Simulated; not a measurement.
The calculation's input:

```
crystal:
  lattice:
    - [3.8902953072, 0.0, 0.0]
    - [0.0, 3.8902953072, 0.0]
    - [0.0, 0.0, 3.8902953072]
  atoms:
    - { symbol: Ca, position: [0.0042752911, 0.0, 0.0] }
    - { symbol: Mg, position: [0.4929502113, 0.5, 0.5] }
basis:
  ecutwfc: 520.0
kpoints:
  mp_grid: { grid: [12, 12, 12] }
hamiltonian:
  xc: lda
scf:
  occupations: { method: gaussian, width: 0.15 }
output:
  forces: true
  stress: true
  eigenvalues: true
  write_density: true
  write_potential: true
  elf: true
  volumetric_format: npy
```

Run with:

```sh
dft run input.yaml --threads 1 --pin off --max-ram 2048MiB --backend cpu --events-out ev --progress --plain --runs-dir out
```

Below, planes, directions and counts refer to the conventional cell (a = 3.89 Å, b = 3.89 Å, c = 3.89 Å, α = 90.00°, β = 90.00°, γ = 90.00°).

Space group P4mm; a structure from a database of computed crystals, not necessarily the ambient phase; changed on purpose from its base cell (mode 4 frozen in at -0.027 Å, equal normal strain along x, y and z +0.0083).

All numbers below come from DFT LDA, scalar-relativistic, plane waves, PAW.

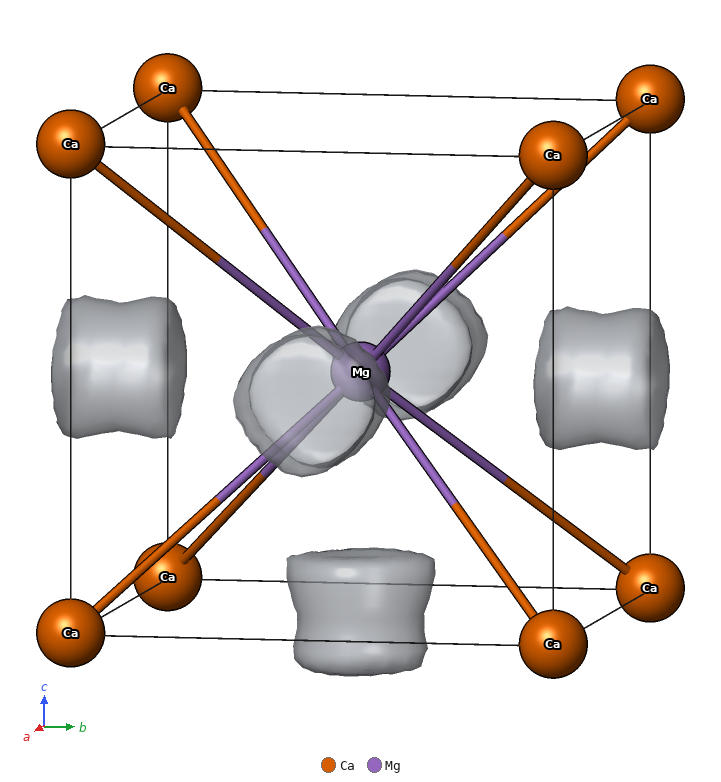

CaMg. Isosurface of the electron localisation function at 0.65 (grey), seen slightly off an axis. Core shells and regions of very low density are left out. Sticks mark near contacts.

Core electrons are frozen (PAW), and the valence fields are smoothed inside the atomic spheres.

Question: Where are the electrons localised?

Answer: At this value the surface marks out three pockets between the atoms, centred on no nucleus (multi-centre or interstitial), counted in one cell of 2 atoms. Regions shared between cells count once. Along the contacts the grid gives the following. Ca–Mg (3.34 Å): the ELF is about 0.30 at the midpoint: no shared electron pair shows on this line. Ca–Mg (3.39 Å): the ELF is about 0.30 at the midpoint: no shared electron pair shows on this line.

The LDA single point behind this (2 atoms in its input) took 6.8 s (wall time) on one thread of AMD EPYC 9R45 (Zen 5), with a peak memory of 0.56 GiB. The host was shared, so the time is rough. The program was a development build.
